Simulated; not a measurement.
# A wrong correction and its price: Br_F in YF₃

Br on an F site (Br_F) in YF₃ (Pnma), in a supercell of 64 atoms. The total energies were computed with PBEsol. The same total energies are turned into formation energies twice: with the image charges screened by the host's static dielectric constant, and with the electronic dielectric constant.

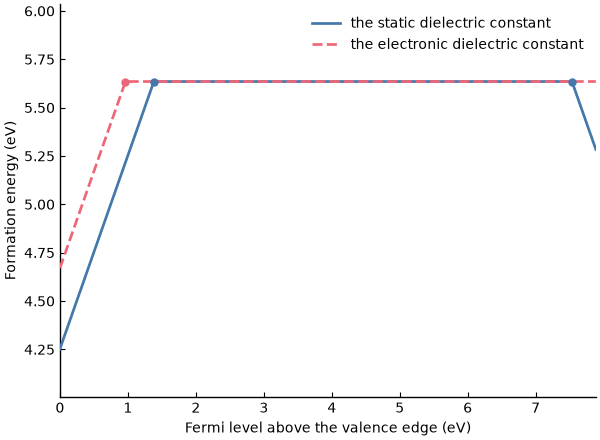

| charge state | static dielectric constant (eV) | the electronic dielectric constant (eV) | difference (eV) |
| --- | --- | --- | --- |
| +1 | 4.25 | 4.67 | 0.42 |
| 0 | 5.63 | 5.63 | 0.00 |
| −1 | 13.17 | 13.59 | 0.42 |

The ions were relaxed, so their share of the screening is missing; the state −1 shifts up by 0.42 eV, while the neutral one stays. The lowest states through the gap then read +1 → 0 in place of +1 → 0 → −1. Energies are for the Fermi level at the valence edge, with pure elements as references.

Wall times in the study that this comes from, which may hold more runs than are used here, all on 4 threads of Arm Neoverse V2, shared host:

| run | level | formula | atoms | charge | k-mesh | cutoff | runs | wall time |
| --- | --- | --- | --- | --- | --- | --- | --- | --- |
| relaxation of atoms | PBEsol | YF3 | 64 | 0 | 1×1×1 | 420 eV | 2 | 8.1 to 46 s each |
| relaxation of atoms | PBEsol, spin-polarised | Y16BrF47 | 64 | -1 | 1×1×1 | 420 eV | 1 | 5.2 min |
| relaxation of atoms | PBEsol | Y16BrF47 | 64 | 0 | 1×1×1 | 420 eV | 1 | 77 s |
| relaxation of atoms | PBEsol, spin-polarised | Y16BrF47 | 64 | +1 | 1×1×1 | 420 eV | 1 | 3.3 min |
| relaxation of atoms | PBEsol | YF3 | 32 | 0 | 1×1×2 | 420 eV | 1 | 5.8 s |
| SCF and bands | PBEsol | YF3 | 16 | 0 | 5×4×6 | 420 eV | 2 | 48 to 49 s each |
| SCF and fields at the nuclei, from a saved state | PBEsol, spin-polarised | Y16BrF47 | 64 | -1 | 2×2×2 | 420 eV | 1 | 2.9 min |
| SCF, from a saved state | PBEsol | Y16BrF47 | 64 | 0 | 2×2×2 | 420 eV | 3 | 62 to 84 s each |
| SCF and fields at the nuclei, from a saved state | PBEsol, spin-polarised | Y16BrF47 | 64 | +1 | 2×2×2 | 420 eV | 1 | 2.5 min |
| SCF | PBEsol | YF3 | 32 | 0 | 2×2×4 | 420 eV | 1 | 8 s |
| place-levels (post-processing) | PBEsol | Y16BrF47 | 64 | 0 | – | – | 1 | 0.31 s |
| place-levels (post-processing) (altered settings) | PBEsol | Y16BrF47 | 64 | 0 | – | – | 1 | 0.31 s |

Each time is that of one step. Some steps read the files of earlier runs, which need not all be listed here.
